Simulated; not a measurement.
# Run report: Al$_{64}$Si (charge +1), single-point calculation (part 1 of 2)

Al$_{64}$Si (defect cell, 65 atoms in the cell, total charge +1), computed with DFT PBE, scalar-relativistic, plane waves, PAW, spin-polarised.

The structure derives from an entry of the Crystallography Open Database.

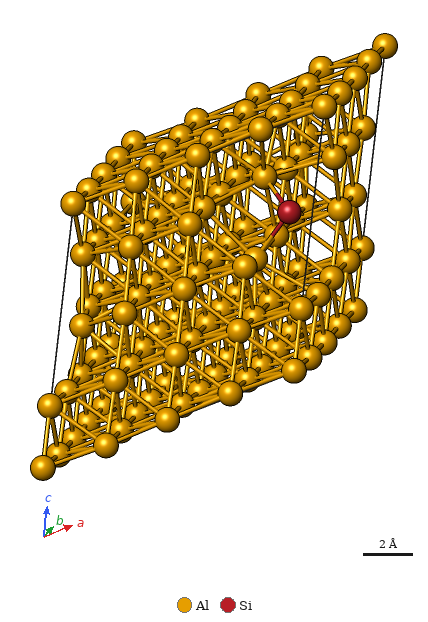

The input geometry (ball-and-stick view of the cell of the calculation, seen slightly off an axis). An atom can appear more than once, as a periodic image. Near neighbours in the periodic cell (some may lie outside the picture): Al has 12 Al at 2.63 to 3.02 Å; Al has 8 Al at 2.63 to 3.02 Å and 1 Si at 2.51 to 2.52 Å; Si has 6 Al at 2.51 to 2.52 Å.

Results in brief:

```tsv
quantity	value
outcome	converged
electrons treated	195
free energy	−35026.9852 eV
Fermi energy	7.345 eV
gap on the k-point mesh	none (metallic)
net moment of the cell	0.30 μB
integrated absolute moment	0.33 μB
largest force (length of the vector)	0.049 eV/Å
hardware	4 threads of Arm Neoverse N1, 98 GiB of memory available, shared host
wall time	6.3 min (CPU time 25 min)
peak memory	1.5 GiB
```

Remarks:

The program warns: the state was not tested for a lower one. The cell is charged and computed with a neutralising background, so its energy and pressure depend on the cell and aren't those of a real crystal. The k-point mesh is coarse for a cell of this size, so the results may not be converged.

Input:
```yaml
crystal:
  lattice:
    - [0.0, 8.09922, 8.09922]
    - [8.09922, 0.0, 8.09922]
    - [8.09922, 8.09922, 0.0]
  atoms:
    - { symbol: Al, position: [-0.0019079212, 0.0030428252, 0.0055765474] }
    - { symbol: Al, position: [-0.0021821267, 0.003209007, 0.2402331453] }
    - { symbol: Al, position: [0.0311023456, -0.0292779726, 0.4670778164], spin: 0.2 }
    - { symbol: Al, position: [0.0313704115, -0.0301484361, 0.7781834068] }
    - { symbol: Al, position: [0.0012167409, 0.2509758121, -0.0023193498] }
    - { symbol: Al, position: [0.0060412365, 0.2556303197, 0.2324005794] }
    - { symbol: Al, position: [0.0310134849, 0.2807997252, 0.4672023083], spin: 0.2 }
    - { symbol: Al, position: [0.0060217685, 0.2558270263, 0.7535627217] }
    - { symbol: Al, position: [0.0010391836, 0.5000461889, -0.002301489] }
    - { symbol: Al, position: [-0.0022131358, 0.5083099235, 0.2403103057] }
    - { symbol: Al, position: [-0.0016633674, 0.5079453512, 0.5005621594] }
    - { symbol: Al, position: [0.0017494805, 0.5000299101, 0.7480615075] }
    - { symbol: Al, position: [-0.0020910016, 0.7429190615, 0.0059094354] }
    - { symbol: Al, position: [0.0027220442, 0.7496860756, 0.2475197103] }
    - { symbol: Al, position: [-0.0015562946, 0.7429307737, 0.5005052241] }
    - { symbol: Al, position: [0.0058577606, 0.7345509005, 0.7536639383] }
    - { symbol: Al, position: [0.2513576187, -0.0014266083, -0.0013578953] }
    - { symbol: Al, position: [0.2587325394, 0.0030744679, 0.2401910127] }
    - { symbol: Al, position: [0.2665095164, -0.0050404827, 0.4931182948] }
    - { symbol: Al, position: [0.2583222846, 0.0034096249, 0.7453375157] }
    - { symbol: Al, position: [0.2503281134, 0.2507034374, -0.0023535316] }
    - { symbol: Al, position: [0.2585688893, 0.2475317181, 0.2403432834] }
    - { symbol: Al, position: [0.2581703349, 0.2480523914, 0.5005477516] }
    - { symbol: Al, position: [0.250287707, 0.2514095106, 0.7481719409] }
    - { symbol: Al, position: [0.2512676596, 0.5009097352, -0.0011043383] }
    - { symbol: Al, position: [0.2471728599, 0.4969243569, 0.2516386078] }
    - { symbol: Al, position: [0.2513426843, 0.5010357416, 0.4960654682] }
    - { symbol: Al, position: [0.2501367293, 0.4999522798, 0.7483111535] }
    - { symbol: Al, position: [0.2467797607, 0.7543316281, -0.005886153] }
    - { symbol: Al, position: [0.247395548, 0.7538812725, 0.2512261655] }
    - { symbol: Al, position: [0.2581424183, 0.7427885481, 0.5005876749] }
    - { symbol: Al, position: [0.2585183823, 0.7426191283, 0.7450940478] }
    - { symbol: Al, position: [0.4931502648, 0.0031115859, 0.0056345582] }
    - { symbol: Al, position: [0.5011597115, -0.0002818588, 0.2487444337] }
    - { symbol: Al, position: [0.5011230941, 0.0005849567, 0.4972692624] }
    - { symbol: Al, position: [0.493000769, 0.0033119241, 0.7451899222] }
    - { symbol: Al, position: [0.4931798369, 0.2476519962, 0.0058344873] }
    - { symbol: Al, position: [0.4999547776, 0.2523881398, 0.247553485] }
    - { symbol: Al, position: [0.4931817914, 0.2481852752, 0.5005047602] }
    - { symbol: Al, position: [0.4848156393, 0.2556183524, 0.7536214792] }
    - { symbol: Al, position: [0.5045859872, 0.4965462248, -0.0059250589] }
    - { symbol: Al, position: [0.5041598292, 0.4971456228, 0.2512544399] }
    - { symbol: Al, position: [0.4930395499, 0.5078975733, 0.5006018651] }
    - { symbol: Al, position: [0.4928779949, 0.5082180324, 0.7451019305] }
    - { symbol: Al, position: [0.5047161319, 0.7544092913, -0.0058141575] }
    - { symbol: Al, position: [0.4999363315, 0.7496365987, 0.2475815903] }
    - { symbol: Al, position: [0.5010244637, 0.7509371402, 0.4974142903] }
    - { symbol: Al, position: [0.5002766104, 0.7500324255, 0.7491716922] }
    - { symbol: Al, position: [0.7452585312, -0.0049636105, 0.0145250856] }
    - { symbol: Al, position: [0.7500133199, -2.48835e-05, 0.2489223015] }
    - { symbol: Al, position: [0.745325431, -0.0049340305, 0.493141798] }
    - { symbol: Al, position: [0.7204237955, -0.0300082434, 0.7782616017] }
    - { symbol: Al, position: [0.7533063772, 0.2478646011, 0.0055790733] }
    - { symbol: Al, position: [0.7534598346, 0.2476272125, 0.2402630833] }
    - { symbol: Al, position: [0.7210131869, 0.2808854761, 0.4670914908], spin: 0.2 }
    - { symbol: Al, position: [0.7201918218, 0.2810779603, 0.7781664547] }
    - { symbol: Al, position: [0.7488498947, 0.5010223327, -0.0013096523] }
    - { symbol: Al, position: [0.7533686161, 0.5084514161, 0.2402108288] }
    - { symbol: Al, position: [0.7452199007, 0.5164523529, 0.4930474865] }
    - { symbol: Al, position: [0.7536911995, 0.5080842558, 0.7452597238] }
    - { symbol: Al, position: [0.7533847063, 0.7428341424, 0.0056921825] }
    - { symbol: Al, position: [0.7499520643, 0.7510354227, 0.2486627372] }
    - { symbol: Al, position: [0.7508820063, 0.750964459, 0.4971300286] }
    - { symbol: Al, position: [0.7535524096, 0.7427689401, 0.7451650343] }
    - { symbol: Si, position: [0.8757512693, 0.1255122953, 0.622848295], spin: 0.2 }
magnetization:
  spin_polarized: true
total_charge: 1
basis:
  ecutwfc: 420
  fft_grid_basis: typed
kpoints:
  mp_grid: { grid: [1, 1, 1] }
hamiltonian:
  xc: pbe
  pseudopotentials: { kind: paw }
scf:
  occupations: { method: gaussian, width: 0.05 }
output:
  forces: true
  stress: false
  eigenvalues: true
  bader: true
  write_density: true
  volumetric_format: npy
  populations: true
```

Command:
```bash
dft run input.yaml --threads 4 --pin off --max-ram 10240MiB --backend cpu --events-out ev --progress --plain --runs-dir out
```

What the program printed:
```
Engine: dft, aarch64-unknown-linux-gnu
Pseudopotentials: kind: paw
Pseudopotential: Al, paw, valence charge 3, recommended cutoff 420 eV (normal), Al.paw
Pseudopotential: Si, paw, valence charge 4, recommended cutoff 420 eV (normal), Si.paw
Functional definition: PBE
  parameter kappa = 0.804
  parameter beta = 0.06672455060314922
  exchange = pbe_x(kappa = kappa, mu = beta*pi^2/3)
  correlation = pbe_c(beta = beta)
Crystal: 65 atoms, lattice volume = 1062.575 Å³
Basis set: ecut = 420 eV, 20827 PW (Γ), exchange–correlation on 160×160×160 points (8 copies of the dense FFT grid, shifted against one another)
Bands: 163, of which v1, the nominal top of the filled ones, is band 98 counted from 1 (97 counted from 0)
Symmetry: 1 space group operations
Space group: P1 (ITA 1), of the structure as read, at distance tolerance 1.0e-4 Å
Magnetic group: BNS 1.1 (UNI 1), of the structure as read, at distance tolerance 1.0e-4 Å
k-points: 1
Non-local potential: Al, projectors of the file, l = 0: 2, l = 1: 2, l = 2: 1
Non-local potential: Si, projectors of the file, l = 0: 2, l = 1: 2, l = 2: 2
PAW form: soft (Blöchl's): semilocal exchange-correlation on the pseudo side does not see the compensation charge
PAW one-centre angular grid: Al, 110 points (default); XC on 64 Gauss nodes
PAW one-centre angular grid: Si, 110 points (default); XC on 64 Gauss nodes
Initial density: superposition of atomic densities (chi_scale 0.1, normalization cell)
Starting moments: Σ|m| = 0.8 μB on 4 of 65 sites
Initial wavefunctions: pseudopotential atomic-orbital guess
Functional: x = pbe(κ = 0.804, μ = 0.2195149727645171), c = pbe(β = 0.06672455060314922)
SCF iter   1: F=—  HF=-35030.701926 eV  |F-HF|=—  |Δ(HF+E_count)|=         —  Δρ=1.38e-2 (↑1.38e-2 ↓1.37e-2)  dr2=1.54e1  dr2_m=9.06e-3  M=0.130 μB ∫|m|=0.277 μB  β_m=0.30  ethr=3.10e-3  ⟨swp⟩=5.0  Hψ=1294  notcnv=0  defer=44
preconditioner: auto → Resta (q_TF=auto, 2.057 Å⁻¹)  ε∞=6.9  [insulator: Δε(μ)=0.407 eV  Ē_g=6.524 eV  σ=0.050 eV  W_gap=0.55  n_scr=168 (ndim 8)  ℏωp=15.9 eV  f_vac=0.000  D(μ)=33.53/eV (n_scr^D=258)  ε∞_Penn≈6.9]
spin=Collinear: Resta preconditioning applied to the charge; magnetization (m = ρ↑ − ρ↓) channel mixes plain (no charge-response kernel on spin).
SCF iter   2: F=—  HF=-35029.142663 eV  |F-HF|=—  |Δ(HF+E_count)|=    1.56e0  Δρ=1.05e-2 (↑1.05e-2 ↓1.05e-2)  dr2=6.35e0  dr2_m=5.14e-3  M=0.123 μB ∫|m|=0.241 μB  β_m=0.30  ethr=3.10e-3  ⟨swp⟩=1.0  Hψ=376  notcnv=0  defer=44
SCF iter   3: F=—  HF=-35027.330431 eV  |F-HF|=—  |Δ(HF+E_count)|=    1.81e0  Δρ=4.32e-3 (↑4.15e-3 ↓4.32e-3)  dr2=1.14e0  dr2_m=2.87e-3  M=0.134 μB ∫|m|=0.208 μB  β_m=0.30  ethr=3.10e-3  ⟨swp⟩=2.0  Hψ=300  notcnv=0  defer=44
SCF iter   4: F=—  HF=-35027.011042 eV  |F-HF|=—  |Δ(HF+E_count)|=   3.19e-1  Δρ=1.24e-3 (↑1.24e-3 ↓1.16e-3)  dr2=1.12e-1  dr2_m=1.67e-3  M=0.128 μB ∫|m|=0.182 μB  β_m=0.30  ethr=5.85e-4  ⟨swp⟩=1.5  Hψ=335  notcnv=0  defer=112
SCF iter   5: F=—  HF=-35026.991438 eV  |F-HF|=—  |Δ(HF+E_count)|=   1.96e-2  Δρ=5.83e-4 (↑5.62e-4 ↓5.83e-4)  dr2=3.79e-2  dr2_m=9.69e-4  M=0.121 μB ∫|m|=0.165 μB  β_m=0.30  ethr=5.75e-5  ⟨swp⟩=1.5  Hψ=330  notcnv=0  defer=112
SCF iter   6: F=—  HF=-35026.984142 eV  |F-HF|=—  |Δ(HF+E_count)|=   7.30e-3  Δρ=3.39e-4 (↑3.39e-4 ↓2.60e-4)  dr2=2.21e-3  dr2_m=5.74e-4  M=0.117 μB ∫|m|=0.153 μB  β_m=0.30  ethr=1.94e-5  ⟨swp⟩=2.0  Hψ=294  notcnv=0  defer=112
SCF iter   7: F=—  HF=-35026.984178 eV  |F-HF|=—  |Δ(HF+E_count)|=   3.53e-5  Δρ=2.29e-4 (↑2.29e-4 ↓1.98e-4)  dr2=6.49e-4  dr2_m=3.44e-4  M=0.113 μB ∫|m|=0.142 μB  β_m=0.30  ethr=1.13e-6  ⟨swp⟩=2.0  Hψ=302  notcnv=0  defer=112
Mixer restart at iter 7: flushing history
spin-set hold released at iteration 7 (site moments contracting): the magnetisation degrees of freedom join the quasi-Newton model from the next iteration; the mixer history was flushed
SCF iter   8: F=—  HF=-35026.984428 eV  |F-HF|=—  |Δ(HF+E_count)|=   2.50e-4  Δρ=1.73e-4 (↑1.73e-4 ↓1.52e-4)  dr2=2.98e-4  dr2_m=2.06e-4  M=0.109 μB ∫|m|=0.134 μB  β_m=0.65  ethr=3.33e-7  ⟨swp⟩=2.0  Hψ=240  notcnv=0  defer=112
SCF iter   9: F=—  HF=-35026.984934 eV  |F-HF|=—  |Δ(HF+E_count)|=   5.06e-4  Δρ=3.07e-5 (↑2.66e-5 ↓3.07e-5)  dr2=1.37e-5  dr2_m=7.47e-6  M=0.102 μB ∫|m|=0.112 μB  β_m=0.72  ethr=1.53e-7  ⟨swp⟩=2.0  Hψ=410  notcnv=0  defer=112
SCF iter  10: F=—  HF=-35026.985166 eV  |F-HF|=—  |Δ(HF+E_count)|=   2.33e-4  Δρ=1.38e-5 (↑1.38e-5 ↓1.10e-5)  dr2=6.05e-6  dr2_m=1.42e-6  M=0.102 μB ∫|m|=0.111 μB  β_m=0.82  ethr=7.04e-9  ⟨swp⟩=2.0  Hψ=466  notcnv=0  defer=112
SCF iter  11: F=—  HF=-35026.985172 eV  |F-HF|=—  |Δ(HF+E_count)|=   5.42e-6  Δρ=6.40e-6 (↑5.59e-6 ↓6.40e-6)  dr2=1.50e-6  dr2_m=3.21e-7  M=0.103 μB ∫|m|=0.111 μB  β_m=0.88  ethr=3.10e-9  ⟨swp⟩=2.0  Hψ=410  notcnv=0  defer=112
SCF iter  12: F=—  HF=-35026.985173 eV  |F-HF|=—  |Δ(HF+E_count)|=   1.66e-6  Δρ=3.57e-6 (↑3.04e-6 ↓3.57e-6)  dr2=1.86e-6  dr2_m=7.62e-8  M=0.105 μB ∫|m|=0.113 μB  β_m=0.77  ethr=7.69e-10  ⟨swp⟩=2.0  Hψ=410  notcnv=0  defer=112
SCF iter  13: F=—  HF=-35026.985174 eV  |F-HF|=—  |Δ(HF+E_count)|=   1.83e-7  Δρ=2.05e-6 (↑1.92e-6 ↓2.05e-6)  dr2=2.73e-8  dr2_m=3.78e-8  M=0.106 μB ∫|m|=0.114 μB  β_m=0.88  ethr=5.13e-11  ⟨swp⟩=10.0  Hψ=1790  notcnv=0
SCF iter  14: F=—  HF=-35026.985174 eV  |F-HF|=—  |Δ(HF+E_count)|=   2.97e-7  Δρ=1.36e-6 (↑1.33e-6 ↓1.36e-6)  dr2=3.14e-9  dr2_m=1.74e-8  M=0.108 μB ∫|m|=0.117 μB  β_m=0.94  ethr=1.40e-11  ⟨swp⟩=3.5  Hψ=729  notcnv=0
SCF iter  15: F=—  HF=-35026.985174 eV  |F-HF|=—  |Δ(HF+E_count)|=   1.51e-7  Δρ=1.32e-6 (↑1.28e-6 ↓1.32e-6)  dr2=6.94e-9  dr2_m=1.64e-8  M=0.111 μB ∫|m|=0.119 μB  β_m=0.97  ethr=1.61e-12  ⟨swp⟩=3.0  Hψ=726  notcnv=0
SCF iter  16: F=—  HF=-35026.985174 eV  |F-HF|=—  |Δ(HF+E_count)|=   1.06e-7  Δρ=1.34e-6 (↑1.30e-6 ↓1.34e-6)  dr2=3.63e-9  dr2_m=1.70e-8  M=0.113 μB ∫|m|=0.122 μB  β_m=0.99  ethr=1.61e-12  ⟨swp⟩=3.0  Hψ=726  notcnv=0
SCF iter  17: F=—  HF=-35026.985174 eV  |F-HF|=—  |Δ(HF+E_count)|=   1.08e-7  Δρ=1.35e-6 (↑1.32e-6 ↓1.35e-6)  dr2=6.70e-10  dr2_m=1.73e-8  M=0.115 μB ∫|m|=0.124 μB  β_m=0.99  ethr=1.61e-12  ⟨swp⟩=3.0  Hψ=726  notcnv=0
SCF iter  18: F=-35026.985175 eV  HF=-35026.985175 eV  |F-HF|=4.99e-8  |Δ(HF+E_count)|=   5.38e-7  Δρ=1.43e-6 (↑1.42e-6 ↓1.43e-6)  dr2=6.36e-9  dr2_m=1.97e-8  M=0.125 μB ∫|m|=0.134 μB  β_m=1.00  ethr=1.00e-12  ⟨swp⟩=5.0  Hψ=1100  notcnv=0
SCF iter  19: F=-35026.985176 eV  HF=-35026.985176 eV  |F-HF|=6.43e-8  |Δ(HF+E_count)|=   1.03e-6  Δρ=1.59e-6 (↑1.52e-6 ↓1.59e-6)  dr2=1.70e-9  dr2_m=2.35e-8  M=0.142 μB ∫|m|=0.154 μB  β_m=1.00  ethr=1.00e-12  ⟨swp⟩=5.0  Hψ=1221  notcnv=0
SCF iter  20: F=-35026.985178 eV  HF=-35026.985178 eV  |F-HF|=6.64e-8  |Δ(HF+E_count)|=   1.89e-6  Δρ=1.74e-6 (↑1.59e-6 ↓1.74e-6)  dr2=9.59e-9  dr2_m=2.66e-8  M=0.172 μB ∫|m|=0.186 μB  β_m=1.00  ethr=1.00e-12  ⟨swp⟩=5.0  Hψ=1232  notcnv=0
SCF iter  21: F=-35026.985181 eV  HF=-35026.985181 eV  |F-HF|=2.97e-8  |Δ(HF+E_count)|=   3.31e-6  Δρ=1.77e-6 (↑1.32e-6 ↓1.77e-6)  dr2=4.02e-8  dr2_m=2.09e-8  M=0.225 μB ∫|m|=0.243 μB  β_m=1.00  ethr=1.00e-12  ⟨swp⟩=7.0  Hψ=1358  notcnv=0
SCF iter  22: F=-35026.985180 eV  HF=-35026.985180 eV  |F-HF|=4.12e-8  |Δ(HF+E_count)|=   1.56e-6  Δρ=1.62e-6 (↑1.62e-6 ↓1.61e-6)  dr2=2.90e-8  dr2_m=2.48e-8  M=0.200 μB ∫|m|=0.216 μB  β_m=1.00  ethr=1.00e-12  ⟨swp⟩=5.0  Hψ=1232  notcnv=0  recentre
SCF iter  23: F=-35026.985184 eV  HF=-35026.985184 eV  |F-HF|=2.57e-7  |Δ(HF+E_count)|=   4.30e-6  Δρ=1.16e-6 (↑1.07e-6 ↓1.16e-6)  dr2=2.97e-7  dr2_m=1.25e-9  M=0.299 μB ∫|m|=0.324 μB  β_m=1.00  ethr=1.00e-12  ⟨swp⟩=7.0  Hψ=1420  notcnv=0
SCF iter  24: F=-35026.985180 eV  HF=-35026.985180 eV  |F-HF|=2.77e-7  |Δ(HF+E_count)|=   3.44e-6  Δρ=3.91e-6 (↑3.91e-6 ↓2.80e-6)  dr2=5.88e-7  dr2_m=7.77e-8  M=0.371 μB ∫|m|=0.403 μB  β_m=1.00  ethr=1.00e-12  ⟨swp⟩=5.0  Hψ=808  notcnv=0  recentre
SCF iter  25: F=-35026.985183 eV  HF=-35026.985183 eV  |F-HF|=8.34e-8  |Δ(HF+E_count)|=   2.54e-6  Δρ=1.32e-6 (↑1.32e-6 ↓9.87e-7)  dr2=1.20e-7  dr2_m=9.41e-9  M=0.262 μB ∫|m|=0.284 μB  β_m=1.00  ethr=1.00e-12  ⟨swp⟩=5.0  Hψ=808  notcnv=0  recentre
SCF iter  26: F=-35026.985184 eV  HF=-35026.985184 eV  |F-HF|=1.81e-7  |Δ(HF+E_count)|=   7.96e-7  Δρ=6.69e-7 (↑6.69e-7 ↓6.48e-7)  dr2=1.93e-7  dr2_m=1.35e-9  M=0.291 μB ∫|m|=0.315 μB  β_m=0.67  ethr=1.00e-12  ⟨swp⟩=5.0  Hψ=1218  notcnv=0
SCF iter  27: F=-35026.985184 eV  HF=-35026.985184 eV  |F-HF|=1.16e-9  |Δ(HF+E_count)|=   5.44e-8  Δρ=2.76e-7 (↑2.76e-7 ↓2.20e-7)  dr2=2.81e-9  dr2_m=4.93e-10  M=0.296 μB ∫|m|=0.321 μB  β_m=0.63  ethr=1.00e-12  ⟨swp⟩=1.0  Hψ=940  notcnv=0
SCF iter  28: F=-35026.985184 eV  HF=-35026.985184 eV  |F-HF|=2.18e-11  |Δ(HF+E_count)|=   3.02e-8  Δρ=1.07e-7 (↑1.07e-7 ↓9.05e-8)  dr2=2.90e-10  dr2_m=8.04e-11  M=0.301 μB ∫|m|=0.326 μB  ethr=1.00e-12  ⟨swp⟩=4.0  Hψ=732  notcnv=0
SCF 1 converged in 28 iterations: F = -35026.985184 eV  dr2 = 2.90e-10
  greatest PAW one-centre occupation: 0.671 electrons in one spin orbital (limit 2), on the Si atom at site 64 (counted from 0), in its partial waves of l = 0
```

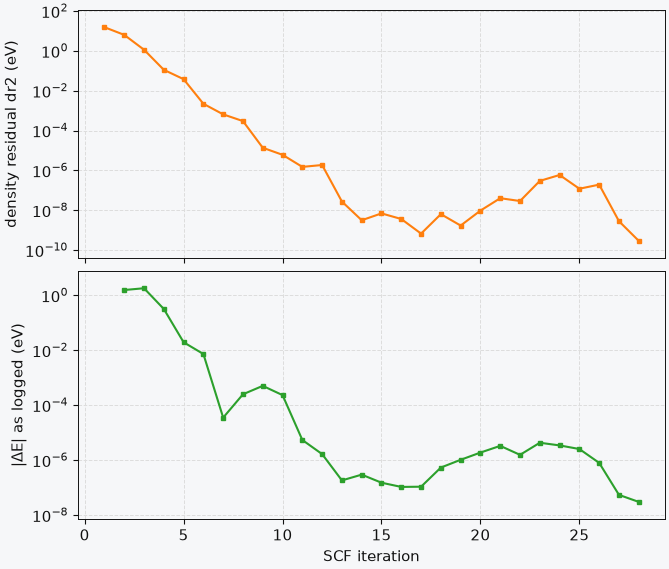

Convergence of the self-consistent field: density residual dr2 and size of the energy change against the SCF iteration. The residual falls unevenly and jumps up by a factor of two or more 5 times on the way down.

```
at 4 of the mixer's solves, the last at iteration 20, it left a direction of its history that read negative out of its fit and stepped the other way along it
SCF converged after 28 iterations
Magnetization: 0.3011 μB (97.6505 up, 97.3495 down)
Absolute magnetization: 0.3273 μB (∫|ρ↑−ρ↓|, with the PAW one-centre terms)
Spin contamination: 0.0001 ħ² per cell (⟨S²⟩ above its minimum at these occupations)
```
